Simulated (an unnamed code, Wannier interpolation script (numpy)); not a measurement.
# CdAg: Hall response under strain

Aim: follow the Hall conductivities of CdAg as the cell is strained.

Program: the unnamed code. Level of theory: PBEsol, plane waves, spinors with spin–orbit coupling; Wannier interpolation. Results are calculated unless marked as measured.

## 1. Starting point

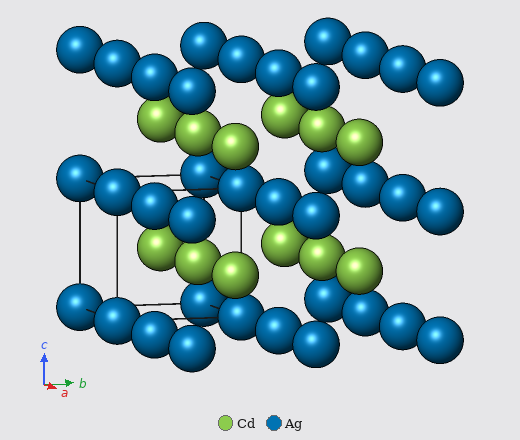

The starting structure, seen slightly off an axis (cadmium green, silver blue). 3×2×2 cells are drawn. Some periodic images of atoms are drawn too.

As a file:

```cif
data_structure
_symmetry_space_group_name_H-M 'P 1'
_symmetry_Int_Tables_number 1
_cell_length_a 3.3300
_cell_length_b 3.3300
_cell_length_c 3.3300
_cell_angle_alpha 90.000
_cell_angle_beta 90.000
_cell_angle_gamma 90.000
_cell_volume 36.93
loop_
_atom_site_label
_atom_site_type_symbol
_atom_site_fract_x
_atom_site_fract_y
_atom_site_fract_z
_atom_site_occupancy
Cd1 Cd 0.50000 0.50000 0.50000 1
Ag2 Ag 0.00000 0.00000 0.00000 1
```

The cell is taken from the Crystallography Open Database. 

## 2. SCF on spinors, the unnamed code

A spin Hall current needs spin–orbit coupling here, so the states are spinors from the start. The run fixes the density and the energy scale for the windows of the Wannier step. A path through the zone is solved too, as a test for the model.

The input, input.yaml:

```yaml
crystal:
  lattice:
    - [3.33, 0.0, 0.0]
    - [0.0, 3.33, 0.0]
    - [0.0, 0.0, 3.33]
  atoms:
    - { symbol: Cd, position: [0.5, 0.5, 0.5] }
    - { symbol: Ag, position: [0.0, 0.0, 0.0] }
kpoints:
  mp_grid: { grid: [6, 6, 6] }
  band_path:
    path:
      - [0.0, 0.0, 0.0]
      - [0.0, 0.5, 0.0]
      - [0.5, 0.5, 0.0]
      - [0.0, 0.0, 0.0]
      - [0.5, 0.5, 0.5]
      - [0.0, 0.5, 0.0]
    npoints: 15
scf:
  occupations: { method: fermi_dirac, width: 0.05 }
  n_extra_bands: 15
  max_iter: 120
hamiltonian:
  xc: pbesol
magnetization:
  noncollinear: true
  spin_orbit: true
output:
  write_bands: true
  eigenvalues: true
checkpoint:
  write: ck
```

Run with:

```
dft run input.yaml --threads 2 --pin off --max-ram 5120MiB --backend cpu --events-out ev --progress --plain --runs-dir out
```

Numbers of over 12 decimals in the logs are rounded to 6 here.

Log:

```text
scf.n_extra_bands = 15 over 39 filled bands (N_el = 39.0): the run solves 54 bands
Engine: dft, aarch64-unknown-linux-gnu
Pseudopotentials: kind: paw_fr
Pseudopotential: Cd, paw_fr, valence charge 20, recommended cutoff 420 eV (normal), Cd.paw#standard-fr
Pseudopotential: Ag, paw_fr, valence charge 19, recommended cutoff 420 eV (normal), Ag.paw#standard-fr
Functional definition: PBEsol
[...]
k-point 0: bands = [... 35 lower, 12.3107, 12.6134, 12.6134, 21.1569, 21.1569, 21.8266, 21.8266, 21.8266, ... 11 higher]
  k-point 1: bands = [... 35 lower, 12.2113, 12.4851, 12.4851, 19.0912, 19.0912, 22.1341, 22.1341, 22.5752, ... 11 higher]
  k-point 2: bands = [... 35 lower, 11.9659, 12.3280, 12.3280, 15.7333, 15.7333, 24.0912, 24.0912, 24.5618, ... 11 higher]
  k-point 19: bands = [... 35 lower, 12.6701, 19.0190, 19.0190, 20.5577, 20.5577, 20.7336, 20.7336, 20.8891, ... 11 higher]
[key lines of the parts left out:]
SCF converged after 8 iterations
Magnetization: |M| = 0.0000 μB,  M = (+0.0000, +0.0000, +0.0000) μB
Free energy (F): -15711.348959 eV
Fermi energy:    16.634433 eV
```

Elapsed: 10 s, on 2 threads of Arm Neoverse V2, shared host; peak memory 0.44 GiB.

Read from the output:

* Fermi energy: 16.63 eV

The run, held to time reversal, converged; its Fermi energy lies at 16.63 eV on this program's zero.

## 3. The Wannier set

The dense sums are done on a tight-binding model made from this coarse mesh. The frozen window covers the Fermi energy, where the model has to be best; the outer window reaches high to give the trial orbitals states to project on.

Trial orbitals: Cd 5s, Cd 5p, Cd 4d, Ag 5s, Ag 5p and Ag 4d (36 spinor functions). The windows are counted from the Fermi energy of the run before: outer to 35.6 eV above it, frozen to 3.0 eV.

input.yaml, the sections that differ from step 2:

```yaml
kpoints:
  mp_grid: { grid: [6, 6, 6] }
checkpoint:
  read: ck
output:
  wannier:
    kmesh: [4, 4, 4]
    projections:
      - { species: Cd, l: s, shell: 5 }
      - { species: Cd, l: p, shell: 5 }
      - { species: Cd, l: d, shell: 4 }
      - { species: Ag, l: s, shell: 5 }
      - { species: Ag, l: p, shell: 5 }
      - { species: Ag, l: d, shell: 4 }
    seedname: w
    disentanglement: { window: [6.95, 52.25], frozen_window: [6.95, 19.63] }
# crystal, scf, hamiltonian, magnetization: as in step 2
```

Log:

```text
Cd: the file doesn't list 5p, so it is added from the neutral free atom; the dataset's partial waves leave at most 1.4e-2 of an orbital's norm unspanned inside its sphere
Ag: the file doesn't list 5p, so it is added from the neutral free atom; the dataset's partial waves leave at most 1.1e-2 of an orbital's norm unspanned inside its sphere
[...]
Crystal: 2 atoms, lattice volume = 36.926 Å³
[...]
k-point 0: bands = [... 35 lower, 12.3107, 12.6134, 12.6134, 21.1569, 21.1569, 21.8266, 21.8266, 21.8266, ... 11 higher]
  k-point 1: bands = [... 35 lower, 12.2114, 12.4851, 12.4851, 19.0912, 19.0912, 22.1341, 22.1341, 22.5752, ... 11 higher]
  k-point 2: bands = [... 35 lower, 11.9660, 12.3281, 12.3281, 15.7333, 15.7333, 24.0912, 24.0912, 24.5618, ... 11 higher]
  k-point 19: bands = [... 35 lower, 12.6702, 19.0190, 19.0190, 20.5577, 20.5577, 20.7336, 20.7336, 20.8891, ... 11 higher]
[key lines of the parts left out:]
SCF converged after 3 iterations
Magnetization: |M| = 0.0000 μB,  M = (+0.0000, +0.0000, +0.0000) μB
Free energy (F): -15711.348959 eV
Fermi energy:    16.634448 eV
```

Elapsed: 20 s, on 2 threads; peak memory 0.64 GiB; 38 s of CPU time.

The run warns that some states missed the solver's threshold; the test on the path below shows whether that reached the model.

The run wrote the overlaps, projections and energies for the next step.

## 4. Interpolation on dense meshes

Now the model is summed over the zone. Several meshes show the convergence; the finer ones use the symmetry of the state to skip equivalent points.

A script picks the subspace from the projections, lowers the spread by a short descent, and takes spin and orbital operators from the orthonormalised projections. Pairs of states closer than 0.02 eV are damped in the spin and orbital sums (the key broadening serves the optics alone). Meshes are rounded to multiples of the Wannier mesh, and the results are averaged over the point group, which imposes its zeros and equalities. The tops of the windows are set anew from the energies on the Wannier mesh. 

The input, berry.in:

```
seed = w
model = projections
fermi_energy = 16.63443
temperature = 300
threads = 2
electrons = 23
meshes = 20 20 20  40 40 40  64 64 64
reduce_mesh = true
outer_window = 6.95 52.08
frozen_window = 6.95 19.63
subspace_iterations = 15
spread_steps = 150
start = atomic
broadening = 0.2
bands_file = bands.tsv
path = 0 0 0  0 0.5 0  0.5 0.5 0  0 0 0  0.5 0.5 0.5  0 0.5 0
check_window = 1.5
```

Run with:

```
python berry.py berry.in
```

Log:

```text
Wannier interpolation of Berry-phase quantities

 bands 100, functions 36, k-points 64 (4 4 4), neighbours 6
 states in the outer window: 66 to 80; frozen: 22 to 28
 subspace: Omega_I = 25.4182 A^2 after 15 iterations; least singular value of the projections 1.13e-01; spread descent 41 steps; share on the trial orbitals 0.9910
 total spread 41.1018 A^2
   n      centre (A)                     spread (A^2)
   1    1.6650    1.6650    1.6650     1.6967
   2    1.6650    1.6650    1.6650     1.6967
   3    1.6650    1.6650    1.6650     1.8128
   4    1.6650    1.6650    1.6650     1.8128
   5    1.6650    1.6650    1.6650     1.8129
   6    1.6650    1.6650    1.6650     1.8129
[...]
sums are averaged over 96 operations of the point group (48 with time reversal)
 Fermi level of the model for 23 electrons at 300 K: 16.5580 eV (-76 meV from the typed one)

 bands on the path within 1.5 eV of the Fermi level: miss against the run's own, r.m.s. 106.9 meV, largest 293 meV (114 levels)
 model ready after 8 s

 anomalous Hall conductivity at the Fermi level (S/cm)
   mesh            T = 0: yz          zx          xy    |  T: yz          zx          xy       seconds   points summed
   20   20   20          0.0         0.0         0.0  |         0.0         0.0         0.0       9.2      8000
   40   40   40          0.0         0.0         0.0  |         0.0         0.0         0.0       4.2      3584
   64   64   64          0.0         0.0         0.0  |         0.0         0.0         0.0      12.1     10560
 mesh 20 20 20: spin Hall z:xy x:yz y:zx      -3.6      -3.6      -3.6; orbital    -171.6    -171.6    -171.6; Nernst   0.000   0.000   0.000
 mesh 40 40 40: spin Hall z:xy x:yz y:zx     -21.7     -21.7     -21.7; orbital      -3.6      -3.6      -3.6; Nernst   0.000   0.000   0.000
 mesh 64 64 64: spin Hall z:xy x:yz y:zx      -1.5      -1.5      -1.5; orbital    -196.9    -196.9    -196.9; Nernst   0.000   0.000   0.000
 largest part removed by the averaging on the shifted mesh 20 20 20 (noise of model and mesh): ahc 0, shc 6, ohc 292

 at the Fermi level, T = 300 K: states below 22.998, density of states 0.520 /eV a cell
[...]
plasma energies xx yy zz (eV):    9.022    9.022    9.022
[...]
spin Hall conductivity ((hbar/e) S/cm); rows current, columns field
   x         0.0        0.0        0.0
             0.0        0.0       -1.5
             0.0        1.5        0.0
   y         0.0        0.0        1.5
             0.0        0.0        0.0
            -1.5        0.0        0.0
   z         0.0       -1.5        0.0
             1.5        0.0        0.0
             0.0        0.0        0.0
 orbital (atom-centred) Hall conductivity ((hbar/e) S/cm); rows current, columns field
   x         0.0        0.0        0.0
             0.0        0.0     -196.9
             0.0      196.9        0.0
   y         0.0        0.0      196.9
             0.0        0.0        0.0
          -196.9        0.0        0.0
   z         0.0     -196.9        0.0
           196.9        0.0        0.0
             0.0        0.0        0.0
[...]
done after 33 s
```

Wall time 34 s (2 threads); peak memory 0.35 GiB; 61 s of CPU time.

The model misses the run's bands near the Fermi energy by more than 50 meV r.m.s. or 400 meV, so its sums are not taken as properties.

Numbers from this step:

```
least singular value of the projections            : 0.1130
miss along the path near the Fermi energy, r.m.s.  : 0.1069 eV
miss along the path near the Fermi energy, largest : 0.2926 eV
```

## 5. SCF on spinors, the unnamed code

The cell is changed (volume strain +0.060, counted from the unstrained cell), and the chain is run anew.

The cell differs from the one that the last finished run ended in (a 3.330 → 3.395 Å, b 3.330 → 3.395 Å, c 3.330 → 3.395 Å).

input.yaml, the sections that differ from step 3:

```yaml
crystal:
  lattice:
    - [3.3953107, 0.0, 0.0]
    - [0.0, 3.3953107, 0.0]
    - [0.0, 0.0, 3.3953107]
  atoms:
    - { symbol: Cd, position: [0.5, 0.5, 0.5] }
    - { symbol: Ag, position: [0.0, 0.0, 0.0] }
kpoints:
  mp_grid: { grid: [6, 6, 6] }
  band_path:
    path:
      - [0.0, 0.0, 0.0]
      - [0.0, 0.5, 0.0]
      - [0.5, 0.5, 0.0]
      - [0.0, 0.0, 0.0]
      - [0.5, 0.5, 0.5]
      - [0.0, 0.5, 0.0]
    npoints: 15
output:
  write_bands: true
  eigenvalues: true
checkpoint:
  write: ck
# scf, hamiltonian, magnetization: as in step 3
```

Run with:

```
dft run input.yaml --threads 2 --pin off --max-ram 5120MiB --backend cpu --events-out ev --progress --plain --runs-dir out
```

Log:

```text
[...]
Crystal: 2 atoms, lattice volume = 39.142 Å³
Basis set: ecut = 420 eV, 751 PW (Γ)
Bands: 54, of which v1, the nominal top of the filled ones, is band 39 counted from 1 (38 counted from 0)
Symmetry: 48 space group operations + 48 with time reversal
[...]
k-points: 20 of 216
Projection manifold: j_resolved (fully-relativistic pseudo-atomic orbitals)
[...]
k-point 0: bands = [... 35 lower, 11.2104, 11.4994, 11.4994, 19.8480, 19.8480, 20.4836, 20.4836, 20.4836, ... 11 higher]
  k-point 1: bands = [... 35 lower, 11.1286, 11.3885, 11.3885, 17.7871, 17.7871, 20.7589, 20.7589, 21.1793, ... 11 higher]
  k-point 2: bands = [... 35 lower, 10.9269, 11.2514, 11.2514, 14.5323, 14.5323, 22.5913, 22.5913, 23.0411, ... 11 higher]
  k-point 19: bands = [... 35 lower, 11.5527, 17.5274, 17.5274, 19.2214, 19.2214, 19.3370, 19.3370, 19.4570, ... 11 higher]
[key lines of the parts left out:]
SCF converged after 8 iterations
Magnetization: |M| = 0.0000 μB,  M = (+0.0000, +0.0000, +0.0000) μB
Free energy (F): -15711.298346 eV
Fermi energy:    15.401392 eV
```

Run time: 11 s. Hardware: 2 threads; peak memory 0.45 GiB; 21 s of CPU time.

Numbers from this step:

```yaml
fermi_energy: 15.40 eV
```

The run, held to time reversal, converged; its Fermi energy lies at 15.40 eV on this program's zero.

## 6. Overlaps and projections

The Wannier step is made anew for this run.

Trial orbitals: Cd 5s, Cd 5p, Cd 4d, Ag 5s, Ag 5p and Ag 4d (36 spinor functions). The windows are counted from the Fermi energy of the run before: outer to 34.3 eV above it, frozen to 3.0 eV.

input.yaml, the sections that differ from step 5:

```yaml
kpoints:
  mp_grid: { grid: [6, 6, 6] }
checkpoint:
  read: ck
output:
  wannier:
    kmesh: [4, 4, 4]
    projections:
      - { species: Cd, l: s, shell: 5 }
      - { species: Cd, l: p, shell: 5 }
      - { species: Cd, l: d, shell: 4 }
      - { species: Ag, l: s, shell: 5 }
      - { species: Ag, l: p, shell: 5 }
      - { species: Ag, l: d, shell: 4 }
    seedname: w
    disentanglement: { window: [5.94, 49.66], frozen_window: [5.94, 18.4] }
# crystal, scf, hamiltonian, magnetization: as in step 5
```

Log:

```text
[...]
Crystal: 2 atoms, lattice volume = 39.142 Å³
Basis set: ecut = 420 eV, 751 PW (Γ)
Bands: 54, of which v1, the nominal top of the filled ones, is band 39 counted from 1 (38 counted from 0)
Symmetry: 48 space group operations + 48 with time reversal
[...]
k-points: 20 of 216
Projection manifold: j_resolved (fully-relativistic pseudo-atomic orbitals)
[...]
k-point 0: bands = [... 35 lower, 11.2105, 11.4995, 11.4995, 19.8480, 19.8480, 20.4836, 20.4836, 20.4836, ... 11 higher]
  k-point 1: bands = [... 35 lower, 11.1287, 11.3886, 11.3886, 17.7872, 17.7872, 20.7589, 20.7589, 21.1793, ... 11 higher]
  k-point 2: bands = [... 35 lower, 10.9269, 11.2515, 11.2515, 14.5323, 14.5323, 22.5913, 22.5913, 23.0412, ... 11 higher]
  k-point 19: bands = [... 35 lower, 11.5528, 17.5274, 17.5274, 19.2214, 19.2214, 19.3370, 19.3370, 19.4570, ... 11 higher]
[key lines of the parts left out:]
SCF converged after 3 iterations
Magnetization: |M| = 0.0000 μB,  M = (+0.0000, +0.0000, +0.0000) μB
Free energy (F): -15711.298346 eV
Fermi energy:    15.401409 eV
```

It took 21 s on 2 threads; peak memory 0.66 GiB.

The run warns that some states missed the solver's threshold; the test on the path below shows whether that reached the model.

The run wrote the overlaps, projections and energies for the next step.

## 7. Sums over the zone

The script again builds its own model from the overlaps and sums it.

The input, berry.in:

```
seed = w
model = projections
fermi_energy = 15.40139
temperature = 300
threads = 2
electrons = 23
meshes = 20 20 20  40 40 40  60 60 60
reduce_mesh = true
outer_window = 5.94 49.45
frozen_window = 5.94 18.40
subspace_iterations = 15
spread_steps = 150
start = atomic
broadening = 0.2
bands_file = bands.tsv
path = 0 0 0  0 0.5 0  0.5 0.5 0  0 0 0  0.5 0.5 0.5  0 0.5 0
check_window = 1.5
```

Run with:

```
python berry.py berry.in
```

Log:

```text
Wannier interpolation of Berry-phase quantities

 bands 100, functions 36, k-points 64 (4 4 4), neighbours 6
 states in the outer window: 66 to 80; frozen: 22 to 28
 subspace: Omega_I = 26.0764 A^2 after 15 iterations; least singular value of the projections 1.21e-01; spread descent 40 steps; share on the trial orbitals 0.9913
 total spread 42.1702 A^2
   n      centre (A)                     spread (A^2)
   1    1.6977    1.6977    1.6977     1.7533
   2    1.6977    1.6977    1.6977     1.7533
   3    1.6977    1.6977    1.6977     1.8827
   4    1.6977    1.6977    1.6977     1.8827
   5    1.6977    1.6977    1.6977     1.8828
   6    1.6977    1.6977    1.6977     1.8828
[...]
sums are averaged over 96 operations of the point group (48 with time reversal)
 Fermi level of the model for 23 electrons at 300 K: 15.3097 eV (-92 meV from the typed one)

 bands on the path within 1.5 eV of the Fermi level: miss against the run's own, r.m.s. 58.3 meV, largest 136 meV (136 levels)
 model ready after 8 s

 anomalous Hall conductivity at the Fermi level (S/cm)
   mesh            T = 0: yz          zx          xy    |  T: yz          zx          xy       seconds   points summed
   20   20   20          0.0         0.0         0.0  |         0.0         0.0         0.0       9.3      8000
   40   40   40          0.0         0.0         0.0  |         0.0         0.0         0.0       4.2      3584
   60   60   60          0.0         0.0         0.0  |         0.0         0.0         0.0       8.8      7680
 mesh 20 20 20: spin Hall z:xy x:yz y:zx       4.4       4.4       4.4; orbital    -193.9    -193.9    -193.9; Nernst   0.000   0.000   0.000
 mesh 40 40 40: spin Hall z:xy x:yz y:zx       1.1       1.1       1.1; orbital    -118.3    -118.3    -118.3; Nernst   0.000   0.000   0.000
 mesh 60 60 60: spin Hall z:xy x:yz y:zx      11.9      11.9      11.9; orbital    -267.8    -267.8    -267.8; Nernst   0.000   0.000   0.000
 largest part removed by the averaging on the shifted mesh 20 20 20 (noise of model and mesh): ahc 0, shc 10, ohc 212

 at the Fermi level, T = 300 K: states below 22.999, density of states 0.558 /eV a cell
[...]
plasma energies xx yy zz (eV):    8.679    8.679    8.679
[...]
spin Hall conductivity ((hbar/e) S/cm); rows current, columns field
   x         0.0        0.0        0.0
             0.0        0.0       11.9
             0.0      -11.9        0.0
   y         0.0        0.0      -11.9
             0.0        0.0        0.0
            11.9        0.0        0.0
   z         0.0       11.9        0.0
           -11.9        0.0        0.0
             0.0        0.0        0.0
 orbital (atom-centred) Hall conductivity ((hbar/e) S/cm); rows current, columns field
   x         0.0        0.0        0.0
             0.0        0.0     -267.8
             0.0      267.8        0.0
   y         0.0        0.0      267.8
             0.0        0.0        0.0
          -267.8        0.0        0.0
   z         0.0     -267.8        0.0
           267.8        0.0        0.0
             0.0        0.0        0.0
[...]
done after 30 s
```

Elapsed: 31 s, on 2 threads; peak memory 0.35 GiB.

The model misses the run's bands near the Fermi energy by more than 50 meV r.m.s. or 400 meV, so its sums are not taken as properties.

This step gave:

| Quantity | Value |
| --- | --- |
| least singular value of the projections | 0.1213 |
| miss along the path near the Fermi energy, r.m.s. | 0.05826 eV |
| miss along the path near the Fermi energy, largest | 0.1355 eV |

## 8. Self-consistent run, the unnamed code

The cell is changed (volume strain -0.030, counted from the unstrained cell), and the chain is run anew.

The cell differs from the one that the last finished run ended in (a 3.395 → 3.296 Å, b 3.395 → 3.296 Å, c 3.395 → 3.296 Å).

input.yaml, the sections that differ from step 6:

```yaml
crystal:
  lattice:
    - [3.29636134, 0.0, 0.0]
    - [0.0, 3.29636134, 0.0]
    - [0.0, 0.0, 3.29636134]
  atoms:
    - { symbol: Cd, position: [0.5, 0.5, 0.5] }
    - { symbol: Ag, position: [0.0, 0.0, 0.0] }
kpoints:
  mp_grid: { grid: [6, 6, 6] }
  band_path:
    path:
      - [0.0, 0.0, 0.0]
      - [0.0, 0.5, 0.0]
      - [0.5, 0.5, 0.0]
      - [0.0, 0.0, 0.0]
      - [0.5, 0.5, 0.5]
      - [0.0, 0.5, 0.0]
    npoints: 15
output:
  write_bands: true
  eigenvalues: true
checkpoint:
  write: ck
# scf, hamiltonian, magnetization: as in step 6
```

Run with:

```
dft run input.yaml --threads 2 --pin off --max-ram 5120MiB --backend cpu --events-out ev --progress --plain --runs-dir out
```

Log:

```text
[...]
Crystal: 2 atoms, lattice volume = 35.818 Å³
Basis set: ecut = 420 eV, 739 PW (Γ)
Bands: 54, of which v1, the nominal top of the filled ones, is band 39 counted from 1 (38 counted from 0)
Symmetry: 48 space group operations + 48 with time reversal
[...]
k-points: 20 of 216
Projection manifold: j_resolved (fully-relativistic pseudo-atomic orbitals)
[...]
k-point 0: bands = [... 35 lower, 12.9135, 13.2233, 13.2233, 21.8718, 21.8718, 22.5602, 22.5602, 22.5602, ... 11 higher]
  k-point 1: bands = [... 35 lower, 12.8038, 13.0849, 13.0849, 19.8044, 19.8044, 22.8859, 22.8859, 23.3383, ... 11 higher]
  k-point 2: bands = [... 35 lower, 12.5343, 12.9160, 12.9160, 16.3926, 16.3926, 24.9116, 24.9116, 25.3935, ... 11 higher]
  k-point 19: bands = [... 35 lower, 13.2808, 19.8334, 19.8334, 21.2916, 21.2916, 21.4990, 21.4990, 21.6301, ... 11 higher]
[key lines of the parts left out:]
SCF converged after 8 iterations
Magnetization: |M| = 0.0000 μB,  M = (+0.0000, +0.0000, +0.0000) μB
Free energy (F): -15711.348962 eV
Fermi energy:    17.306756 eV
```

Elapsed: 9.9 s, on 2 threads; peak memory 0.44 GiB; 19 s of CPU time.

Read from the output:

```
Fermi energy : 17.31 eV
```

The run, held to time reversal, converged; its Fermi energy lies at 17.31 eV on this program's zero.

(Continued in part 2 of 2.)

[Logs and program files are shortened in this print: banners, set-up blocks, solver, clock and traceback lines can be left out without a mark of their own.]

[Logs are printed without paths, hosts, clocks, repeated set-up lines and the standing remarks that a program may print on its own settings, such as how far it seeks lower states.]

[Hosts, paths, dates, database ids (printed as entryN), source tags and the programs' standing remarks are cut or masked in the printed files.]

[Where a cell is said to come from a database of computed structures, the database is the Materials Project.]

[Lattice constants of own cells that a recipe calls measured were typed without a cited source.]
